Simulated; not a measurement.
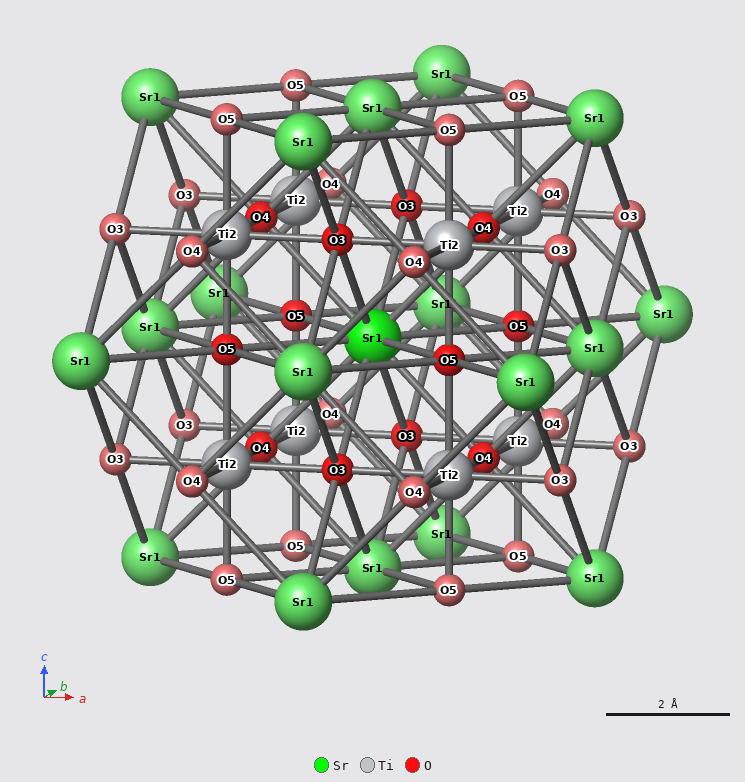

**Figure 1.** The structure (ball-and-stick view of the cell of the calculation, seen slightly off an axis; neighbours outside the cell are drawn fainter; atoms are numbered from 1 in the order of the input).

# What a change does: single-point calculation on SrTiO$_{3}$

System: SrTiO$_{3}$ (Pm-3m, 5 atoms in the cell).
Method of run A: DFT, PBE, plane waves, PAW, no spin polarisation.

The structure derives from an entry of the Crystallography Open Database. The geometry comes from this level: r2SCAN (a point of a series of volumes). Text and figures count atoms from 1; the logs count them from 0 in places.

The input, run A:
```yaml
crystal:
  lattice:
    - [3.7997601148, 0.0, 0.0]
    - [0.0, 3.7997601148, 0.0]
    - [0.0, 0.0, 3.7997601148]
  atoms:
    - { symbol: Sr, position: [0.5, 0.5, 0.5] }
    - { symbol: Ti, position: [0.0, 0.0, 0.0] }
    - { symbol: O, position: [0.5, 0.0, 0.0] }
    - { symbol: O, position: [0.0, 0.5, 0.0] }
    - { symbol: O, position: [0.0, 0.0, 0.5] }
kpoints:
  mp_grid: { grid: [2, 2, 2] }
hamiltonian:
  xc: pbe
scf:
  occupations: { method: fermi_dirac, width: 0.02 }
  n_extra_bands: 5
output:
  forces: true
  stress: true
  eigenvalues: true
basis:
  ecutwfc: 260
```

Launched with:
```bash
dft run input.yaml --threads 2 --pin off --max-ram 3686MiB --backend cpu --events-out ev --progress --plain --runs-dir out
```

Hardware: 2 threads of Intel Xeon @ 2.50GHz (Skylake/Cascade Lake), 189 GiB of memory available, shared host.

Output, shortened to warnings, some set-up lines, iterations and results (run A):
```
Warning: basis.ecutwfc = 260 eV is below the records' recommended 420 eV, and the density's cutoff is lower with it unless basis.ecutrho_ratio is high enough to keep the records' density cutoff: compare with a run at a higher cutoff
Basis set: ecut = 260 eV, 485 PW (Γ), exchange–correlation on 40×40×40 points (8 copies of the dense FFT grid, shifted against one another)
Symmetry: 48 space group operations
k-points: 4 of 8
Initial density: superposition of atomic densities (neutral atoms: chi_scale 0, normalization atom), corrected by the library's trained network
[...]
SCF iter   1: F=—  HF=-7748.494688 eV  |F-HF|=—  |Δ(HF+E_count)|=         —  Δρ=4.23e-2  dr2=2.81e-1  ethr=1.77e-3  ⟨swp⟩=6.8  Hψ=497  notcnv=0
SCF iter   2: F=—  HF=-7748.424054 eV  |F-HF|=—  |Δ(HF+E_count)|=   7.06e-2  Δρ=1.83e-2  dr2=5.75e-2  ethr=7.02e-4  ⟨swp⟩=2.2  Hψ=194  notcnv=0  defer=4
SCF iter   3: F=—  HF=-7748.427766 eV  |F-HF|=—  |Δ(HF+E_count)|=   3.71e-3  Δρ=4.65e-3  dr2=4.87e-3  ethr=1.44e-4  ⟨swp⟩=2.2  Hψ=189  notcnv=0  defer=4
SCF iter   4: F=—  HF=-7748.428697 eV  |F-HF|=—  |Δ(HF+E_count)|=   9.31e-4  Δρ=3.02e-4  dr2=3.28e-5  ethr=1.22e-5  ⟨swp⟩=2.0  Hψ=138  notcnv=0  defer=4
SCF iter   5: F=—  HF=-7748.419606 eV  |F-HF|=—  |Δ(HF+E_count)|=   9.09e-3  Δρ=9.31e-5  dr2=3.81e-6  ethr=8.19e-8  ⟨swp⟩=2.0  Hψ=173  notcnv=0  defer=4
SCF iter   6: F=—  HF=-7748.419606 eV  |F-HF|=—  |Δ(HF+E_count)|=   6.60e-7  Δρ=2.50e-5  dr2=2.41e-7  ethr=9.52e-9  ⟨swp⟩=2.0  Hψ=155  notcnv=0  defer=4
SCF iter   7: F=-7748.419606 eV  HF=-7748.419606 eV  |F-HF|=5.02e-9  |Δ(HF+E_count)|=   3.60e-8  Δρ=6.68e-6  dr2=9.08e-9  ethr=2.50e-10  ⟨swp⟩=9.0  Hψ=400  notcnv=0
SCF 1 converged in 7 iterations: F = -7748.419606 eV  dr2 = 9.08e-9
SCF converged after 7 iterations
Free energy (F): -7748.419606 eV
Harris-Foulkes:  -7748.419606 eV  (|F-HF|=5.02e-9)
Internal energy: -7748.419606 eV  (E = F + TS)
E sigma→0 (E₀):  -7748.419606 eV
Fermi energy:    12.062703 eV
--- Per-component energies (eV) ---
  E_band       = -161.044720
  E_kinetic    = 1080.085037
  E_local      = -2270.043353  (includes V_loc(G=0)·N_el)
  E_nonlocal   = 330.586952
  E_hartree    = 797.057588
  E_xc         = -505.044969
  E_vxc        = -583.543419  (∫ρ·V_xc dr)
  E_paw        = -4209.720477  (= ΣΔE_a)
  E_vpaw       = -312.284651  (= ΣTr[D̂ρ^β])
  E_aug_tail   = 0.040679  (compensation charges beyond the density's cutoff)
  E_ewald      = -2971.381063
  E_smearing   = -0.000000  (= −TS)
  E_closure    = 0.000000  (closes the sum)
  Σ components = -7748.419606   (vs F -7748.419606, Δ=0.00e0)
--- Forces (eV/Å), atoms counted from 1 ---
  atom   1  Sr    -0.00000000     0.00000000     0.00000000
  atom   2  Ti     0.00000000     0.00000000     0.00000000
  atom   3  O      0.00000000     0.00000000     0.00000000
  atom   4  O      0.00000000    -0.00000000     0.00000000
  atom   5  O      0.00000000    -0.00000000     0.00000000
  max |Σ_I F_I| component: 9.48e-25 eV/Å
--- Stress (GPa, compression-positive) ---
       23.832894       0.000000       0.000000
        0.000000      23.832894       0.000000
        0.000000       0.000000      23.832894
  P = ⅓ Tr σ = 23.8329 GPa (238.329 kbar)
```

The input of run B differs as follows (lines with − go, lines with + come):
```diff
-    - [3.7997601148, 0.0, 0.0]
-    - [0.0, 3.7997601148, 0.0]
-    - [0.0, 0.0, 3.7997601148]
+    - [4.0083732556, 0.0, 0.0]
+    - [0.0, 4.0083732556, 0.0]
+    - [0.0, 0.0, 4.0083732556]
```

Predict how the results change.

With the same functional and potentials, run B lies 116.5 meV per atom lower. The gap on the mesh goes from 1.83 to 1.32 eV. The pressure goes from 23.83 to −12.39 GPa. The volume per atom goes from 10.97 to 12.88 Å³. The number of SCF iterations is the same. The plane waves at Γ go from 485 to 619.

Output, shortened to warnings, some set-up lines, iterations and results (run B):
```
Warning: basis.ecutwfc = 260 eV is below the records' recommended 420 eV, and the density's cutoff is lower with it unless basis.ecutrho_ratio is high enough to keep the records' density cutoff: compare with a run at a higher cutoff
Basis set: ecut = 260 eV, 619 PW (Γ), exchange–correlation on 48×48×48 points (8 copies of the dense FFT grid, shifted against one another)
Symmetry: 48 space group operations
k-points: 4 of 8
Initial density: superposition of atomic densities (neutral atoms: chi_scale 0, normalization atom), corrected by the library's trained network
[...]
SCF iter   1: F=—  HF=-7749.078052 eV  |F-HF|=—  |Δ(HF+E_count)|=         —  Δρ=3.87e-2  dr2=2.92e-1  ethr=1.77e-3  ⟨swp⟩=7.8  Hψ=497  notcnv=0
SCF iter   2: F=—  HF=-7748.998883 eV  |F-HF|=—  |Δ(HF+E_count)|=   7.92e-2  Δρ=1.62e-2  dr2=5.69e-2  ethr=7.30e-4  ⟨swp⟩=2.2  Hψ=196  notcnv=0  defer=4
SCF iter   3: F=—  HF=-7749.003611 eV  |F-HF|=—  |Δ(HF+E_count)|=   4.73e-3  Δρ=4.54e-3  dr2=5.80e-3  ethr=1.42e-4  ⟨swp⟩=2.2  Hψ=178  notcnv=0  defer=4
SCF iter   4: F=—  HF=-7749.004717 eV  |F-HF|=—  |Δ(HF+E_count)|=   1.11e-3  Δρ=2.71e-4  dr2=3.14e-5  ethr=1.45e-5  ⟨swp⟩=2.2  Hψ=151  notcnv=0  defer=4
SCF iter   5: F=—  HF=-7749.002059 eV  |F-HF|=—  |Δ(HF+E_count)|=   2.66e-3  Δρ=6.09e-5  dr2=3.52e-6  ethr=7.85e-8  ⟨swp⟩=2.0  Hψ=163  notcnv=0  defer=4
SCF iter   6: F=—  HF=-7749.002059 eV  |F-HF|=—  |Δ(HF+E_count)|=   1.05e-7  Δρ=2.03e-5  dr2=2.10e-7  ethr=8.80e-9  ⟨swp⟩=2.2  Hψ=150  notcnv=0  defer=4
SCF iter   7: F=-7749.002059 eV  HF=-7749.002059 eV  |F-HF|=3.89e-9  |Δ(HF+E_count)|=   2.11e-8  Δρ=3.88e-6  dr2=7.69e-9  ethr=2.50e-10  ⟨swp⟩=8.8  Hψ=387  notcnv=0
SCF 1 converged in 7 iterations: F = -7749.002059 eV  dr2 = 7.69e-9
SCF converged after 7 iterations
Free energy (F): -7749.002059 eV
Harris-Foulkes:  -7749.002059 eV  (|F-HF|=3.89e-9)
Internal energy: -7749.002059 eV  (E = F + TS)
E sigma→0 (E₀):  -7749.002059 eV
Fermi energy:    9.699932 eV
--- Per-component energies (eV) ---
  E_band       = -252.233187
  E_kinetic    = 1060.574062
  E_local      = -2473.547331  (includes V_loc(G=0)·N_el)
  E_nonlocal   = 329.311920
  E_hartree    = 858.759799
  E_xc         = -499.991279
  E_vxc        = -576.633670  (∫ρ·V_xc dr)
  E_paw        = -4207.413577  (= ΣΔE_a)
  E_vpaw       = -309.499814  (= ΣTr[D̂ρ^β])
  E_aug_tail   = 0.041843  (compensation charges beyond the density's cutoff)
  E_ewald      = -2816.737497
  E_smearing   = -0.000000  (= −TS)
  E_closure    = 0.000000  (closes the sum)
  Σ components = -7749.002059   (vs F -7749.002059, Δ=0.00e0)
--- Forces (eV/Å), atoms counted from 1 ---
  atom   1  Sr    -0.00000000    -0.00000000     0.00000000
  atom   2  Ti     0.00000000    -0.00000000    -0.00000000
  atom   3  O      0.00000000    -0.00000000     0.00000000
  atom   4  O      0.00000000     0.00000000     0.00000000
  atom   5  O      0.00000000     0.00000000    -0.00000000
  max |Σ_I F_I| component: 1.30e-24 eV/Å
--- Stress (GPa, compression-positive) ---
      -12.393326       0.000000       0.000000
        0.000000     -12.393326       0.000000
        0.000000       0.000000     -12.393326
  P = ⅓ Tr σ = -12.3933 GPa (-123.933 kbar)
```

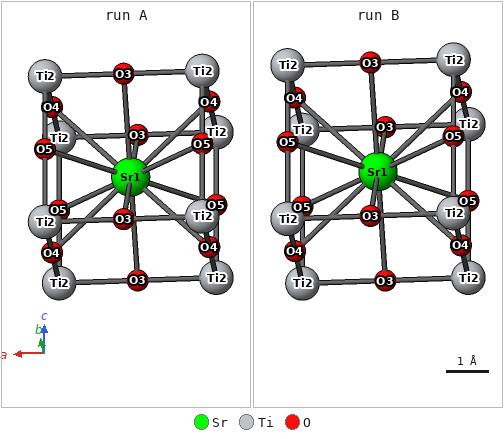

**Figure 2.** The two input geometries at one scale (ball-and-stick view of the cell of the calculation, seen at an oblique angle). No atom moves by more than 0.005 Å relative to the cell. The drawn cell changes as follows: a = b = c 3.800 → 4.008 Å (+5.5 %); the volume changes by +17.4 %. Among the contacts that change: Sr1–O3 2.687 → 2.834 Å, Ti2–O3 1.900 → 2.004 Å.

The two runs side by side:

| quantity | run A | run B |
| --- | --- | --- |
| outcome | converged | converged |
| free energy per atom (eV) | −1549.6839 | −1549.8004 |
| gap on the mesh (eV) | 1.83 | 1.32 |
| pressure (GPa) | 23.83 | −12.39 |
| volume per atom (Å³) | 10.97 | 12.88 |
| largest force (eV/Å) | 0.000 | 0.000 |
| SCF iterations | 7 | 7 |
| irreducible k-points | 4 | 4 |
| plane waves at Γ | 485 | 619 |
| wall time (shared host) | 1.5 s | 2.1 s |

For both runs: Warnings: the cutoff is below the recommended one. The k-point mesh is coarse for a cell of this size, so the results may not be converged.
